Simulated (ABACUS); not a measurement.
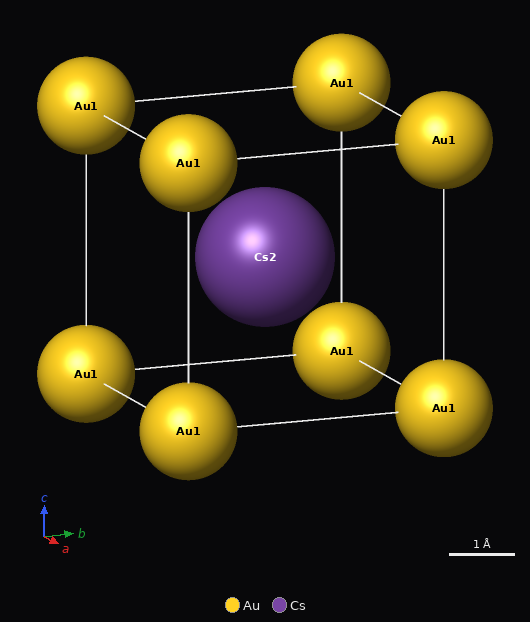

Figure 1. The input geometry (spheres-only view of the cell of the calculation, seen slightly off an axis; atoms are numbered from 1 in the order of the input). An atom can appear more than once, as a periodic image.

**Run report: CsAu, band-structure run (part 1 of 2)**

System: CsAu (Pm-3m, 2 atoms in the cell).
Method: Kohn-Sham DFT of a periodic cell, PBEsol, PseudoDojo NC SR 0.5 PBE stringent, no spin polarisation (ABACUS 3.10.1).

The structure derives from an entry of the Crystallography Open Database. It belongs to a series of runs on one base structure; here: bands on the converged density.

The program's output:
```
ABACUS v3.10.1

               Atomic-orbital Based Ab-initio Computation at UStc

 ------------------------------------------------------------------------------------

 READING GENERAL INFORMATION
                           global_out_dir = OUT.CsAu/
                           global_in_card = INPUT
                               pseudo_dir = ./
                              orbital_dir =
                                    DSIZE = 4
                                    GSIZE = 1

 READING UNITCELL INFORMATION
                                    ntype = 2
                  lattice constant (Bohr) = 1.88973
              lattice constant (Angstrom) = 1

 READING ATOM TYPE 1
                               atom label = Au
                      L=0, number of zeta = 1
                      L=1, number of zeta = 1
                      L=2, number of zeta = 1
             number of atom for this type = 1

 READING ATOM TYPE 2
                               atom label = Cs
                      L=0, number of zeta = 1
                      L=1, number of zeta = 1
                      L=2, number of zeta = 1
             number of atom for this type = 1

                        TOTAL ATOM NUMBER = 2
DIRECT COORDINATES
    atom                   x                   y                   z     mag                  vx                  vy                  vz
taud_Au1            0.0000000000        0.0000000000        0.0000000000  0.0000        0.0000000000        0.0000000000        0.0000000000
taud_Cs1            0.5000000000        0.5000000000        0.5000000000  0.0000        0.0000000000        0.0000000000        0.0000000000

                          Volume (Bohr^3) = 520.971
                             Volume (A^3) = 77.1998

 Lattice vectors: (Cartesian coordinate: in unit of a_0)
               +4.258                  +0                  +0
                   +0              +4.258                  +0
                   +0                  +0              +4.258
 Reciprocal vectors: (Cartesian coordinate: in unit of 2 pi/a_0)
            +0.234852                  -0                  +0
                   -0           +0.234852                  -0
                   +0                  -0           +0.234852
 The esolver type has been set to : ksdft_pw

                PAO radial cut off (Bohr) = 7

 Read in pseudopotential file is Au.upf
                     pseudopotential type = NC
          exchange-correlation functional = PBE
                 nonlocal core correction = 1
                        valence electrons = 19
                                     lmax = 3
                           number of zeta = 4
                     number of projectors = 7
                           L of projector = 0
                           L of projector = 0
                           L of projector = 1
                           L of projector = 1
                           L of projector = 2
                           L of projector = 2
                           L of projector = 3
 XC functional updated to : pbesol
          exchange-correlation functional = PBESOL
                PAO radial cut off (Bohr) = 7

 Read in pseudopotential file is Cs.upf
                     pseudopotential type = NC
          exchange-correlation functional = PBE
                 nonlocal core correction = 1
                        valence electrons = 9
                                     lmax = 3
                           number of zeta = 3
                     number of projectors = 8
                           L of projector = 0
                           L of projector = 0
                           L of projector = 1
                           L of projector = 1
                           L of projector = 2
                           L of projector = 2
                           L of projector = 3
                           L of projector = 3
 XC functional updated to : pbesol
          exchange-correlation functional = PBESOL
     initial pseudo atomic orbital number = 15

 SETUP THE ELECTRONS NUMBER
            electron number of element Au = 19
      total electron number of element Au = 19
            electron number of element Cs = 9
      total electron number of element Cs = 9
            AUTOSET number of electrons:  = 28
                           occupied bands = 14
                                   NBANDS = 24
                                   NLOCAL = 18

%%%%%%%%%%%%%%%%%%%%%%%%%%%%%%%%%%%%%%%%%%%%%%%%%%%%%%%%%%%%%%%%%%%%%%%%%%%%%%%%%%%%%%%%%%%%%%%%%%%%%%%%%%
 Warning: the number of valence electrons in pseudopotential > 11 for Au: [Xe] 4f14 5d10 6s1
 Warning: the number of valence electrons in pseudopotential > 1 for Cs: [Xe] 6s1
 Pseudopotentials with additional electrons can yield (more) accurate outcomes, but may be less efficient.
 If you're confident that your chosen pseudopotential is appropriate, you can safely ignore this warning.
%%%%%%%%%%%%%%%%%%%%%%%%%%%%%%%%%%%%%%%%%%%%%%%%%%%%%%%%%%%%%%%%%%%%%%%%%%%%%%%%%%%%%%%%%%%%%%%%%%%%%%%%%%

 SETUP THE PLANE WAVE BASIS
 energy cutoff for charge/potential (unit:Ry) = 304
            fft grid for charge/potential = [ 45, 45, 45 ]
                        fft grid division = [ 1, 1, 1 ]
        big fft grid for charge/potential = [ 45, 45, 45 ]
                                     nbxx = 91125
                                     nrxx = 91125

 SETUP PLANE WAVES FOR CHARGE/POTENTIAL
                    number of plane waves = 46681
                         number of sticks = 1565

 PARALLEL PW FOR CHARGE/POTENTIAL
     PROC   COLUMNS(POT)             PW
        1           1565          46681
 --------------- sum -------------------
        1           1565          46681
                            number of |g| = 417
                                  max |g| = 27.4674
                                  min |g| = 0

----------- Double Check Mixing Parameters Begin ------------
mixing_type: broyden
mixing_beta: 0.7
mixing_gg0: 1
mixing_gg0_min: 0.1
mixing_ndim: 8
----------- Double Check Mixing Parameters End ------------

 SETUP K-POINTS
                                    nspin = 1
                                   nkstot = 62
K-POINTS DIRECT COORDINATES
 KPOINTS    DIRECT_X    DIRECT_Y    DIRECT_Z  WEIGHT
       1  0.00000000  0.00000000  0.00000000  1.0000
       2  0.00000000  0.05000000  0.00000000  1.0000
       3  0.00000000  0.10000000  0.00000000  1.0000
       4  0.00000000  0.15000000  0.00000000  1.0000
       5  0.00000000  0.20000000  0.00000000  1.0000
       6  0.00000000  0.25000000  0.00000000  1.0000
       7  0.00000000  0.30000000  0.00000000  1.0000
       8  0.00000000  0.35000000  0.00000000  1.0000
       9  0.00000000  0.40000000  0.00000000  1.0000
      10  0.00000000  0.45000000  0.00000000  1.0000
      11  0.00000000  0.50000000  0.00000000  1.0000
      12  0.05000000  0.50000000  0.00000000  1.0000
      13  0.10000000  0.50000000  0.00000000  1.0000
      14  0.15000000  0.50000000  0.00000000  1.0000
      15  0.20000000  0.50000000  0.00000000  1.0000
      16  0.25000000  0.50000000  0.00000000  1.0000
      17  0.30000000  0.50000000  0.00000000  1.0000
      18  0.35000000  0.50000000  0.00000000  1.0000
      19  0.40000000  0.50000000  0.00000000  1.0000
      20  0.45000000  0.50000000  0.00000000  1.0000
      21  0.50000000  0.50000000  0.00000000  1.0000
      22  0.45000000  0.45000000  0.00000000  1.0000
      23  0.40000000  0.40000000  0.00000000  1.0000
      24  0.35000000  0.35000000  0.00000000  1.0000
      25  0.30000000  0.30000000  0.00000000  1.0000
      26  0.25000000  0.25000000  0.00000000  1.0000
      27  0.20000000  0.20000000  0.00000000  1.0000
      28  0.15000000  0.15000000  0.00000000  1.0000
      29  0.10000000  0.10000000  0.00000000  1.0000
      30  0.05000000  0.05000000  0.00000000  1.0000
[... 32 further k points ...]

           k-point number in this process = 16
       minimum distributed K point number = 15

[... K-POINTS CARTESIAN COORDINATES: 16 rows ...]

[... K-POINTS DIRECT COORDINATES: 16 rows ...]

 SETUP PLANE WAVES FOR WAVE FUNCTIONS
     energy cutoff for wavefunc (unit:Ry) = 76
              fft grid for wave functions = [ 45, 45, 45 ]
                    number of plane waves = 6763
                         number of sticks = 437

 PARALLEL PW FOR WAVE FUNCTIONS
     PROC   COLUMNS(POT)             PW
        1            437           6763
 --------------- sum -------------------
        1            437           6763

 SETUP NONLOCAL PSEUDOPOTENTIALS IN PLANE WAVE BASIS
 Au non-local projectors:
 projector 1 L=0
 projector 2 L=0
 projector 3 L=1
 projector 4 L=1
 projector 5 L=2
 projector 6 L=2
 projector 7 L=3
 Cs non-local projectors:
 projector 1 L=0
 projector 2 L=0
 projector 3 L=1
 projector 4 L=1
 projector 5 L=2
 projector 6 L=2
 projector 7 L=3
 projector 8 L=3
      TOTAL NUMBER OF NONLOCAL PROJECTORS = 57

 Init Non-Local PseudoPotential table :
 Init Non-Local-Pseudopotential done.

                                     npwx = 5846

 Make real space PAO into reciprocal space.
       max mesh points in Pseudopotential = 701
     dq(describe PAO in reciprocal space) = 0.01
                                    max q = 1050

 number of pseudo atomic orbitals for Au is 4
WARNING: norm of atomic wavefunction # 3 of atomic type Au is 0.999933, renormalized
WARNING: norm of atomic wavefunction # 4 of atomic type Au is 0.997789, renormalized

 number of pseudo atomic orbitals for Cs is 3
WARNING: norm of atomic wavefunction # 2 of atomic type Cs is 0.999958, renormalized
WARNING: norm of atomic wavefunction # 3 of atomic type Cs is 0.875176, renormalized

 -------------------------------------------
 NONSELF-CONSISTENT
 -------------------------------------------
                                 init_chg = file
 try to read charge from file
 Read in the charge density: OUT.CsAu//CsAu-CHARGE-DENSITY.restart

 PW ALGORITHM --------------- ION=   1  ELEC=   1--------------------------------

 k(1/62) Iter steps (avg)=16 threshold=1e-07

 k(2/62) Iter steps (avg)=36 threshold=1e-07

 k(3/62) Iter steps (avg)=29 threshold=1e-07
 k(4/62) Iter steps (avg)=25 threshold=1e-07
 k(5/62) Iter steps (avg)=15 threshold=1e-07
 k(6/62) Iter steps (avg)=18 threshold=1e-07
 k(7/62) Iter steps (avg)=19 threshold=1e-07
 k(8/62) Iter steps (avg)=20 threshold=1e-07
 k(9/62) Iter steps (avg)=20 threshold=1e-07
 k(10/62) Iter steps (avg)=20 threshold=1e-07

 k(11/62) Iter steps (avg)=23 threshold=1e-07
 k(12/62) Iter steps (avg)=29 threshold=1e-07
 k(13/62) Iter steps (avg)=28 threshold=1e-07
 k(14/62) Iter steps (avg)=28 threshold=1e-07
 k(15/62) Iter steps (avg)=16 threshold=1e-07
 k(16/62) Iter steps (avg)=16 threshold=1e-07
[... levels at 16 k points of this process ...]

 Density error is 0.00000000000
                          Error Threshold = 1.00000000000e-07
----------------------------------------------------------
     Energy           Rydberg                 eV
```

Run time: the ABACUS run behind this (2 atoms in its input, one SCF iteration) needed 9.3 s of wall time on 4 MPI ranks of Intel Xeon 6975P-C (Granite Rapids). The command was `OMP_NUM_THREADS=1 mpirun -np 4 abacus > log`. The host was shared, so the time is rough.
